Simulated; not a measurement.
SrTiO₃: geometry relaxation

- system: SrTiO₃ (Pm-3m, 5 atoms in the cell)
- method: DFT PBEsol, scalar-relativistic, plane waves, PAW, no spin polarisation

The structure derives from an entry of the Crystallography Open Database.

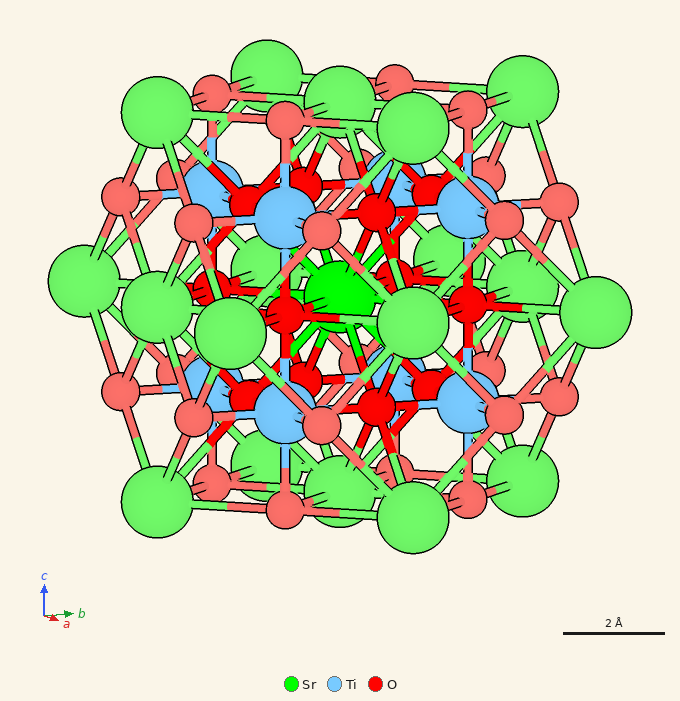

Fig. 1: The structure as given in the input (ball-and-stick view of the cell of the calculation, seen slightly off an axis; neighbours outside the cell are drawn fainter).

The input
```yaml
crystal:
  lattice:
    - [3.90528, 0.0, 0.0]
    - [0.0, 3.90528, 0.0]
    - [0.0, 0.0, 3.90528]
  atoms:
    - { symbol: Sr, position: [0.5, 0.5, 0.5] }
    - { symbol: Ti, position: [0.0, 0.0, 0.0] }
    - { symbol: O, position: [0.5, 0.0, 0.0] }
    - { symbol: O, position: [0.0, 0.5, 0.0] }
    - { symbol: O, position: [0.0, 0.0, 0.5] }
basis:
  ecutwfc: 420
kpoints:
  mp_grid: { grid: [6, 6, 6] }
hamiltonian:
  xc: pbesol
scf:
  occupations: { method: gaussian, width: 0.1 }
output:
  forces: true
  stress: true
  eigenvalues: true
relax:
  adjacent_minimum: "off"
  f_tol: 0.05
  max_steps: 60
  cell: { stress_tol: 0.3, p_target: 0.72 }
```

Launch command:
```bash
dft run input.yaml --threads 2 --pin off --max-ram 5120MiB --backend cpu --events-out ev --progress --plain --runs-dir out
```

The program's output
```
Engine: dft, aarch64-unknown-linux-gnu
Pseudopotentials: kind: paw
Pseudopotential: Sr, paw, valence charge 10, recommended cutoff 420 eV (normal), Sr.paw
Pseudopotential: Ti, paw, valence charge 12, recommended cutoff 420 eV (normal), Ti.paw
Pseudopotential: O, paw, valence charge 6, recommended cutoff 420 eV (normal), O.paw
Functional definition: PBEsol
  exchange = pbesol_x
  correlation = pbesol_c
Crystal: 5 atoms, lattice volume = 59.560 Å³
Basis set: ecut = 420 eV, 1189 PW (Γ), exchange–correlation on 54×54×54 points (8 copies of the dense FFT grid, shifted against one another)
Bands: 25, of which v1, the nominal top of the filled ones, is band 20 counted from 1 (19 counted from 0)
Symmetry: 48 space group operations
Space group: Pm-3m (ITA 221), of the structure as read, at distance tolerance 3.9e-5 Å
k-points: 20 of 216
Non-local potential: Sr, projectors of the file, l = 0: 3, l = 1: 2, l = 2: 2
Non-local potential: Ti, projectors of the file, l = 0: 3, l = 1: 2, l = 2: 3, l = 3: 1
Non-local potential: O, projectors of the file, l = 0: 2, l = 1: 2, l = 2: 1
PAW form: soft (Blöchl's): semilocal exchange-correlation on the pseudo side does not see the compensation charge
PAW frozen core: Sr, regenerated for the run's functional, and the local potential with it (the file was generated under x = pbe(κ = 0.804, μ = 0.2195149727645171), c = pbe(β = 0.06672455060314922))
PAW frozen core: Ti, regenerated for the run's functional, and the local potential with it (the file was generated under x = pbe(κ = 0.804, μ = 0.2195149727645171), c = pbe(β = 0.06672455060314922))
PAW frozen core: O, regenerated for the run's functional, and the local potential with it (the file was generated under x = pbe(κ = 0.804, μ = 0.2195149727645171), c = pbe(β = 0.06672455060314922))
PAW one-centre angular grid: Sr, 110 points (default); XC on 64 Gauss nodes
PAW one-centre angular grid: Ti, 590 points (default); XC on 64 Gauss nodes
PAW one-centre angular grid: O, 110 points (default); XC on 64 Gauss nodes
Initial density: superposition of atomic densities (neutral atoms: chi_scale 0, normalization atom), corrected by the library's trained network
Initial wavefunctions: pseudopotential atomic-orbital guess
Functional: x = pbesol(κ = 0.804, μ = 0.12345679012345678), c = pbesol(β = 0.046)
SCF iter   1: F=—  HF=-7657.269188 eV  |F-HF|=—  |Δ(HF+E_count)|=         —  Δρ=1.69e-2  dr2=1.44e-1  ethr=1.77e-3  ⟨swp⟩=6.8  Hψ=2561  notcnv=0
preconditioner: auto → Resta (q_TF=auto, 2.553 Å⁻¹)  ε∞=5.7  [insulator: Δε(μ)=1.632 eV  Ē_g=12.179 eV  σ=0.100 eV  W_gap=1.00  n_scr=18 (ndim 8)  ℏωp=26.4 eV  f_vac=0.000  D(μ)=0.00/eV (n_scr^D=0)  ε∞_Penn≈5.7]
SCF iter   2: F=—  HF=-7657.240295 eV  |F-HF|=—  |Δ(HF+E_count)|=   2.89e-2  Δρ=4.27e-3  dr2=1.24e-2  ethr=3.61e-4  ⟨swp⟩=2.0  Hψ=878  notcnv=0  defer=17
SCF iter   3: F=—  HF=-7657.238379 eV  |F-HF|=—  |Δ(HF+E_count)|=   1.92e-3  Δρ=1.39e-3  dr2=1.27e-3  ethr=3.10e-5  ⟨swp⟩=2.2  Hψ=636  notcnv=0  defer=18
SCF iter   4: F=—  HF=-7657.238207 eV  |F-HF|=—  |Δ(HF+E_count)|=   1.73e-4  Δρ=1.29e-4  dr2=4.80e-6  ethr=3.17e-6  ⟨swp⟩=2.0  Hψ=549  notcnv=0  defer=18
SCF iter   5: F=—  HF=-7657.238460 eV  |F-HF|=—  |Δ(HF+E_count)|=   2.53e-4  Δρ=3.21e-5  dr2=3.51e-7  ethr=1.20e-8  ⟨swp⟩=2.1  Hψ=868  notcnv=0  defer=18
SCF iter   6: F=-7657.238460 eV  HF=-7657.238460 eV  |F-HF|=2.14e-8  |Δ(HF+E_count)|=   4.00e-7  Δρ=6.45e-6  dr2=3.18e-8  ethr=2.50e-10  ⟨swp⟩=9.9  Hψ=2530  notcnv=0
SCF 1 converged in 6 iterations: F = -7657.238460 eV  dr2 = 3.18e-8
  greatest PAW one-centre occupation: 0.999 electrons in one spin orbital (limit 2), on the Ti atom at site 1 (counted from 0), in its partial waves of l = 0
relax step   1: F+E_penalty+E_count = -7657.23846018 eV  Δ(F+E_penalty+E_count) = +0.000e0 eV  max|allowed force component| = 9.046e-30 eV/Å  Δτ_max = 0.0000 Å  P = -1.980 GPa  Ω = 59.560 Å³  (6 SCF iters, dr2 threshold 1.00e-7 eV, accepted)
Crystal: 5 atoms, lattice volume = 58.769 Å³
Initial density: handed on by an earlier stage of this run
Initial wavefunctions: those handed on with the density
iter 1 solved again at ethr=3.36e-6 eV; its pass at ethr=3.10e-3 eV (dr2=1.34e-3 eV) is discarded
SCF iter   1: F=—  HF=-7657.245159 eV  |F-HF|=—  |Δ(HF+E_count)|=         —  Δρ=1.65e-3  dr2=1.14e-3  ethr=3.36e-6  ⟨swp⟩=2.2  Hψ=2584  notcnv=0
preconditioner: auto → Resta (q_TF=auto, 2.559 Å⁻¹)  ε∞=5.6  [insulator: Δε(μ)=1.870 eV  Ē_g=12.357 eV  σ=0.100 eV  W_gap=1.00  n_scr=18 (ndim 8)  ℏωp=26.5 eV  f_vac=0.000  D(μ)=0.00/eV (n_scr^D=0)  ε∞_Penn≈5.6]
SCF iter   2: F=—  HF=-7657.244936 eV  |F-HF|=—  |Δ(HF+E_count)|=   2.23e-4  Δρ=5.10e-4  dr2=1.09e-4  ethr=2.85e-6  ⟨swp⟩=2.0  Hψ=694  notcnv=0
SCF iter   3: F=—  HF=-7657.245164 eV  |F-HF|=—  |Δ(HF+E_count)|=   2.28e-4  Δρ=1.76e-4  dr2=1.33e-5  ethr=2.73e-7  ⟨swp⟩=2.5  Hψ=738  notcnv=0
iter 4 did not close the SCF: its close was put off for the readings that it lacked (scf_convergence_deferred on its scf_iter line)
SCF iter   4: F=-7657.245166 eV  HF=-7657.245166 eV  |F-HF|=1.43e-7  |Δ(HF+E_count)|=   2.42e-6  Δρ=2.91e-5  dr2=2.46e-7  ethr=3.32e-8  ⟨swp⟩=2.5  Hψ=861  notcnv=0
iter 5 did not close the SCF: its close was put off for the readings that it lacked (scf_convergence_deferred on its scf_iter line)
SCF iter   5: F=-7657.245166 eV  HF=-7657.245166 eV  |F-HF|=3.46e-9  |Δ(HF+E_count)|=   1.86e-7  Δρ=5.53e-6  dr2=1.27e-8  ethr=6.14e-10  ⟨swp⟩=2.0  Hψ=726  notcnv=0
SCF iter   6: F=-7657.245166 eV  HF=-7657.245166 eV  |F-HF|=3.77e-10  |Δ(HF+E_count)|=   6.18e-9  Δρ=1.19e-6  dr2=7.60e-10  ethr=3.19e-11  ⟨swp⟩=2.1  Hψ=1574  notcnv=0
SCF 2 converged in 6 iterations: F = -7657.245166 eV  dr2 = 7.60e-10
relax step   2: F+E_penalty+E_count = -7657.24516635 eV  Δ(F+E_penalty+E_count) = -6.706e-3 eV  max|allowed force component| = 3.090e-30 eV/Å  Δτ_max = 0.0000 Å  P = +0.549 GPa  Ω = 58.769 Å³  energy of the carried Pulay correction = +3.102e-3 eV  (6 SCF iters, dr2 threshold 5.00e-7 eV, accepted)
Initial wavefunctions: pseudopotential atomic-orbital guess (no wavefunctions were taken with the density)
iter 1 solved again at ethr=3.93e-7 eV; its pass at ethr=3.10e-3 eV (dr2=1.57e-4 eV) is discarded
SCF iter   1: F=—  HF=-7657.241784 eV  |F-HF|=—  |Δ(HF+E_count)|=         —  Δρ=1.24e-4  dr2=1.62e-6  ethr=3.93e-7  ⟨swp⟩=3.7  Hψ=3900  notcnv=0
preconditioner: auto → Resta (q_TF=auto, 2.559 Å⁻¹)  ε∞=5.6  [insulator: Δε(μ)=1.855 eV  Ē_g=12.350 eV  σ=0.100 eV  W_gap=1.00  n_scr=18 (ndim 8)  ℏωp=26.5 eV  f_vac=0.000  D(μ)=0.00/eV (n_scr^D=0)  ε∞_Penn≈5.6]
SCF iter   2: F=—  HF=-7657.242025 eV  |F-HF|=—  |Δ(HF+E_count)|=   2.41e-4  Δρ=5.64e-5  dr2=2.83e-7  ethr=4.04e-9  ⟨swp⟩=2.0  Hψ=901  notcnv=0
SCF iter   3: F=—  HF=-7657.242025 eV  |F-HF|=—  |Δ(HF+E_count)|=   3.61e-7  Δρ=2.08e-5  dr2=3.97e-8  ethr=7.08e-10  ⟨swp⟩=2.0  Hψ=795  notcnv=0
iter 4 did not close the SCF: its close was put off for the readings that it lacked (scf_convergence_deferred on its scf_iter line)
SCF iter   4: F=-7657.242025 eV  HF=-7657.242025 eV  |F-HF|=5.64e-11  |Δ(HF+E_count)|=   5.65e-8  Δρ=5.00e-7  dr2=2.02e-10  ethr=9.92e-11  ⟨swp⟩=2.0  Hψ=674  notcnv=0
iter 5 did not close the SCF: its close was put off for the readings that it lacked (scf_convergence_deferred on its scf_iter line)
SCF iter   5: F=-7657.242025 eV  HF=-7657.242025 eV  |F-HF|=1.82e-11  |Δ(HF+E_count)|=  9.09e-12  Δρ=2.39e-7  dr2=3.62e-11  ethr=1.00e-12  ⟨swp⟩=2.4  Hψ=739  notcnv=0
SCF iter   6: F=-7657.242025 eV  HF=-7657.242025 eV  |F-HF|=9.09e-13  |Δ(HF+E_count)|=  1.82e-12  Δρ=4.64e-8  dr2=1.09e-12  ethr=1.00e-12  ⟨swp⟩=2.4  Hψ=1464  notcnv=0
SCF 3 converged in 6 iterations: F = -7657.242025 eV  dr2 = 1.09e-12
relax step   3: F+E_penalty+E_count = -7657.24202496 eV  Δ(F+E_penalty+E_count) = +3.141e-3 eV  max|allowed force component| = 5.502e-30 eV/Å  Δτ_max = 0.0000 Å  P = +0.464 GPa  Ω = 58.769 Å³  stress off target by 2.56e-1 GPa  SCF on the basis re-selected at this cell (its energy is not comparable with the rows above)  (6 SCF iters)
```

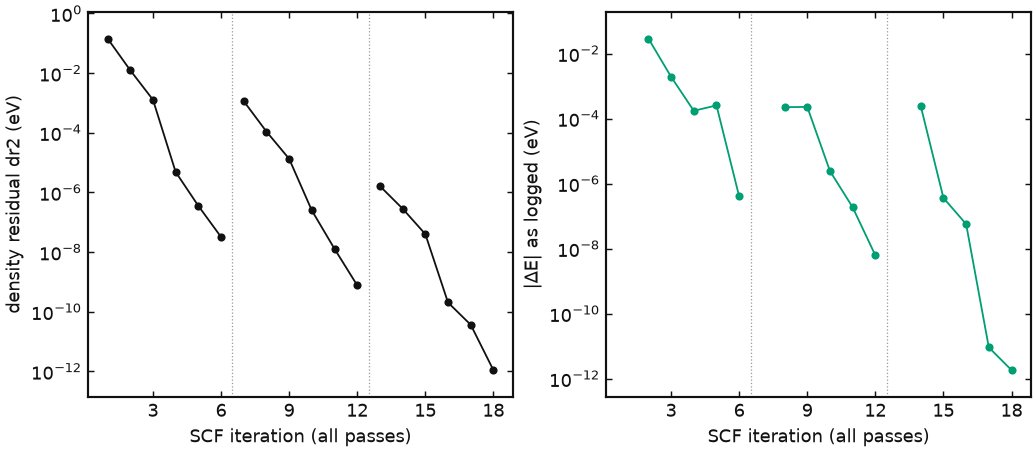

Fig. 2: Convergence of the self-consistent field: density residual dr2 and size of the energy change against the SCF iteration. The dotted lines part the SCF passes of the relaxation: geometry steps, rejected trials and re-solves on a re-selected basis. The passes take 6, 6 and 6 iterations.

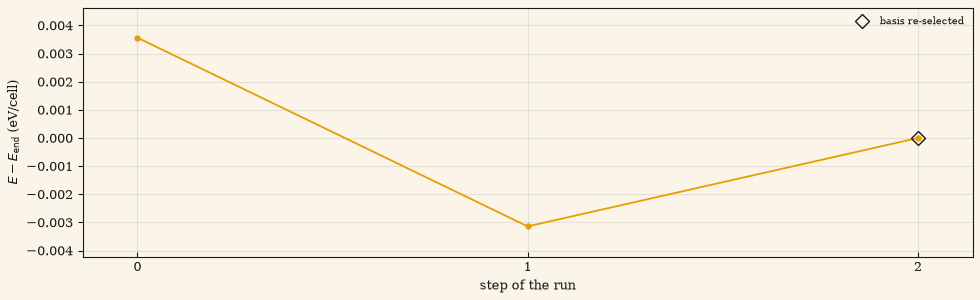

Fig. 3: Progress of the relaxation, step by step (the first geometry is step 0 here and step 1 in the log). Over 1 geometry step the energy falls by 6.7 meV per cell of the calculation. With the target pressure of 0.72 GPa, the enthalpy E + pV changes by −10.3 meV per cell of the calculation. All forces vanish by symmetry, so only the cell relaxes. The pressure goes from −1.98 to 0.46 GPa. No atom moves by more than 0.005 Å relative to the cell. The volume changes by −1.3 %, with a = b = c 3.905 → 3.888 Å (−0.4 %). Among the contacts that change: Sr1–O3 2.761 → 2.749 Å, Ti2–O3 1.953 → 1.944 Å. The space group stays Pm-3m (No. 221). A last SCF at the same geometry on a re-selected plane-wave basis shifts the energy by +3.1 meV per cell of the calculation. (Atoms are counted from 1 in the order of the input.)

```
basis re-selected at this cell: Δ(F+E_penalty+E_count) = +3.141e-3 eV, ΔP = -0.086 GPa vs the last step (what re-selecting the basis moved, of the pressure what is left beyond the Pulay correction that the steps carried, after the strain that the cell walked since its last selection, with what the two solves' SCF thresholds leave and, on support functions, any second-order correction that the steps lacked; it is no measure of the basis error at this ecutwfc). This SCF's stress stands 2.56e-1 GPa from its target on what of the cell is left free (relax.cell.stress_tol is 3.00e-1 GPa) and its largest allowed force component is 5.50e-30 eV/Å (relax.f_tol is 5.00e-2 eV/Å): within both
SCF converged after 6 iterations
Free energy (F): -7657.242025 eV
Harris-Foulkes:  -7657.242025 eV  (|F-HF|=9.09e-13)
Internal energy: -7657.242025 eV  (E = F + TS)
E sigma→0 (E₀):  -7657.242025 eV
Fermi energy:    10.967190 eV
--- Per-component energies (eV) ---
  E_band       = -200.666768
  E_kinetic    = 1046.513793
  E_local      = -2363.885120  (includes V_loc(G=0)·N_el)
  E_nonlocal   = 351.517106
  E_hartree    = 824.611099
  E_xc         = -491.122694
  E_vxc        = -569.154093  (∫ρ·V_xc dr)
  E_paw        = -4121.246581  (= ΣΔE_a)
  E_vpaw       = -314.888202  (= ΣTr[D̂ρ^β])
  E_aug_tail   = 0.007583  (compensation charges beyond the density's cutoff)
  E_ewald      = -2904.016806
  E_core_change = 0.379595  (= ΣΔE_core)
  E_smearing   = -0.000000  (= −TS)
  E_closure    = 0.000000  (closes the sum)
  Σ components = -7657.242025   (vs F -7657.242025, Δ=0.00e0)
--- Forces (eV/Å), atoms counted from 1 ---
  atom   1  Sr    -0.00000000     0.00000000     0.00000000
  atom   2  Ti     0.00000000    -0.00000000     0.00000000
  atom   3  O      0.00000000     0.00000000    -0.00000000
  atom   4  O     -0.00000000     0.00000000     0.00000000
  atom   5  O      0.00000000     0.00000000    -0.00000000
  max |Σ_I F_I| component: 6.67e-30 eV/Å
--- Stress (GPa, compression-positive) ---
        0.463786      -0.000000       0.000000
       -0.000000       0.463786       0.000000
        0.000000       0.000000       0.463786
  P = ⅓ Tr σ = 0.4638 GPa (4.638 kbar)
--- Band table (eV; the first three rows and the last of 20) ---
  k-point 0: bands = ["-46.0356", "-22.5010", "-22.4248", "-22.4248", "-22.4248", "-7.3590", "-6.3434", "-6.3434", "-4.5297", "-4.5297", "-4.5297", "7.1861", "7.1861", "7.1861", "8.8269", "8.8269", "8.8269", "9.6997", "9.6997", "9.6997", "11.8948", "11.8948", "11.8948", "14.5111", "14.5111"]
  k-point 1: bands = ["-46.0353", "-22.5366", "-22.4239", "-22.4239", "-22.4017", "-7.3771", "-6.3327", "-6.3317", "-4.5168", "-4.5168", "-4.3489", "6.8266", "7.1640", "7.1640", "8.4767", "8.4767", "8.5860", "8.9204", "9.5456", "9.5456", "11.9379", "12.4960", "12.4960", "14.5202", "15.2581"]
  k-point 2: bands = ["-46.0345", "-22.5896", "-22.4222", "-22.4222", "-22.3736", "-7.5051", "-6.3113", "-6.1346", "-4.4907", "-4.4907", "-4.0490", "6.0597", "7.1343", "7.1343", "7.8744", "7.8907", "7.8907", "8.1660", "9.3758", "9.3758", "12.0276", "13.4702", "13.4702", "14.5290", "16.3125"]
  k-point 19: bands = ["-46.0313", "-22.4949", "-22.4949", "-22.4949", "-22.4331", "-5.9466", "-5.9466", "-5.9466", "-4.8233", "-4.8233", "-4.8233", "5.3324", "5.8069", "5.8069", "6.2355", "6.2355", "6.2355", "10.0395", "10.0395", "10.0395", "14.6194", "14.6194", "14.6194", "16.9869", "16.9869"]
--- Relaxed structure (2 steps of the walk, 2 accepted, 1 SCFs on fresh bases) ---
  F+E_penalty+E_count = -7657.24202496 eV   max|allowed force component| = 5.502e-30 eV/Å   (the final SCF, on the basis selected at the relaxed cell)
  cell:  # Å, volume = 58.7687 Å³
    - [3.887902861006143, -2.407412430484045e-35, -2.5679065925163143e-34]
    - [-8.827178911774831e-35, 3.887902861006143, 0.0]
    - [-2.5679065925163143e-34, 0.0, 3.887902861006143]
  atoms:
    - { symbol: Sr, position: [0.5, 0.5, 0.5] }
    - { symbol: Ti, position: [-8.219342123088212e-36, 5.0086616062568785e-37, 3.852816620197599e-37] }
    - { symbol: O, position: [0.5, -1.2842722067325297e-38, 3.852816620197669e-37] }
    - { symbol: O, position: [-4.1096710615441045e-36, 0.5, 3.852816620197599e-37] }
    - { symbol: O, position: [-4.1096710615441005e-36, -1.2842722067325287e-38, 0.5] }
```

Trajectory as extended XYZ (Å, eV, eV/Å), 3 frames, from step=1 to step=3
```
5
Lattice="3.9053 0.0000 0.0000 0.0000 3.9053 0.0000 0.0000 0.0000 3.9053" Properties=species:S:1:pos:R:3:forces:R:3 step=1 energy=-7657.23846 pressure_GPa=-1.98
Sr    1.9526    1.9526    1.9526    0.0000   0.0000   0.0000
Ti    0.0000    0.0000    0.0000    0.0000   0.0000   0.0000
O     1.9526    0.0000    0.0000    0.0000   0.0000   0.0000
O     0.0000    1.9526    0.0000    0.0000   0.0000   0.0000
O     0.0000    0.0000    1.9526    0.0000   0.0000   0.0000
5
Lattice="3.8879 0.0000 0.0000 0.0000 3.8879 0.0000 0.0000 0.0000 3.8879" Properties=species:S:1:pos:R:3:forces:R:3 step=2 energy=-7657.24517 pressure_GPa=0.55
Sr    1.9440    1.9440    1.9440    0.0000   0.0000   0.0000
Ti    0.0000    0.0000    0.0000    0.0000   0.0000   0.0000
O     1.9440    0.0000    0.0000    0.0000   0.0000   0.0000
O     0.0000    1.9440    0.0000    0.0000   0.0000   0.0000
O     0.0000    0.0000    1.9440    0.0000   0.0000   0.0000
5
Lattice="3.8879 0.0000 0.0000 0.0000 3.8879 0.0000 0.0000 0.0000 3.8879" Properties=species:S:1:pos:R:3:forces:R:3 step=3 energy=-7657.24202 pressure_GPa=0.46
Sr    1.9440    1.9440    1.9440    0.0000   0.0000   0.0000
Ti    0.0000    0.0000    0.0000    0.0000   0.0000   0.0000
O     1.9440    0.0000    0.0000    0.0000   0.0000   0.0000
O     0.0000    1.9440    0.0000    0.0000   0.0000   0.0000
O     0.0000    0.0000    1.9440    0.0000   0.0000   0.0000
```

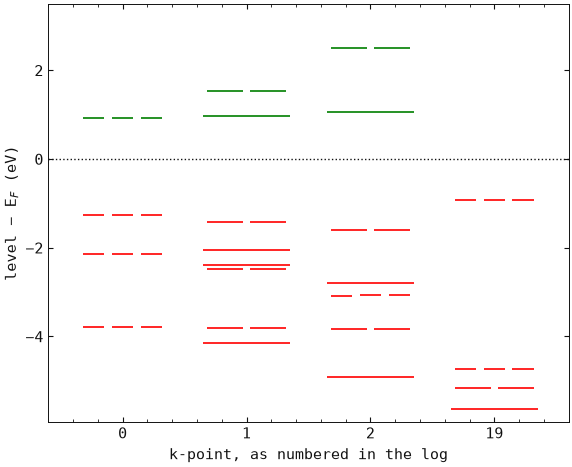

Fig. 4: Kohn–Sham levels near the Fermi level (dotted) at the few k-points that the log prints; levels within 0.02 eV of each other stand side by side. Among these points the highest filled and lowest empty levels are 1.86 eV apart, which is the gap on the mesh.

Key numbers

| quantity | value |
| --- | --- |
| outcome | converged |
| space group (tolerance 0.01 Å) | Pm-3m (221) |
| electrons treated | 40 |
| free energy | −7657.2420 eV |
| Fermi energy | 10.967 eV |
| gap on the k-point mesh | 1.86 eV |
| pressure | 0.46 GPa |
| final volume | 58.77 Å³ |
| largest force (length of the vector) at the end | under 0.001 eV/Å |
| final cell | a = 3.888 Å, b = 3.888 Å, c = 3.888 Å, α = 90.00°, β = 90.00°, γ = 90.00° |
| hardware | 2 threads of Arm Neoverse N1, 98 GiB of memory available, shared host |
| wall time | 7.2 s (CPU time 13 s) |
| peak memory | 0.34 GiB |
